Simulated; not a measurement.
# Relaxation around Ti on the Sr site in SrO

Ti on the Sr site in SrO, a crystal with space group Fm3̄m: charge state +2, in a supercell of 54 atoms. The atoms were relaxed with r²SCAN.

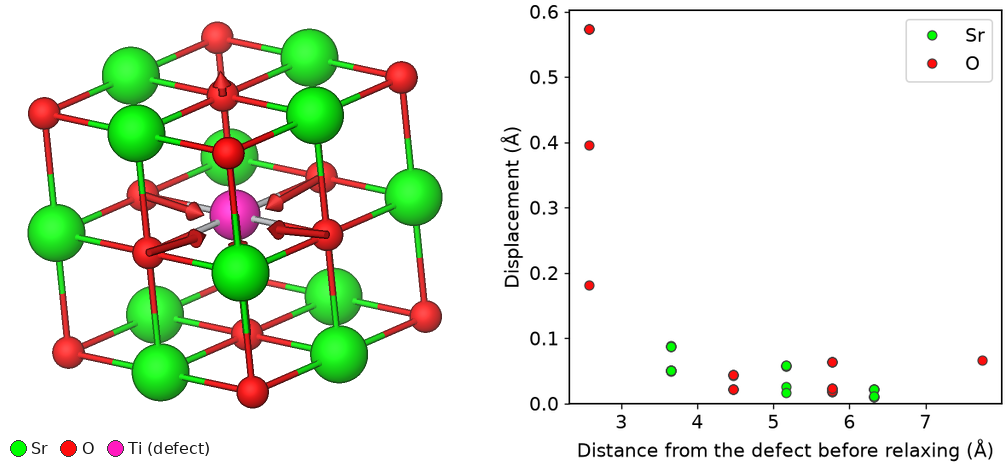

Left: the surroundings of the defect before relaxing, with arrows 3 times as long as the displacements. Right: how far each other atom moves.

The nearest neighbours of the Ti atom are six O. Some of them move toward it and others away: O from 2.58 Å to 1.86–3.08 Å. Ti itself leaves the site's centre by 0.32 Å. The largest displacement of another atom is 0.57 Å; beyond 5.5 Å, half the shortest distance between a defect and its periodic image, no atom moves by more than 0.07 Å.

Cost of the run (relaxation of atoms, r2SCAN, Sr26TiO27, 54 atoms, charge +2, k-mesh 1×1×1, cutoff 500 eV): 2.9 min of wall time on 4 threads of Intel Xeon Platinum 8223CL at 3.00GHz (Skylake/Cascade Lake), shared host.
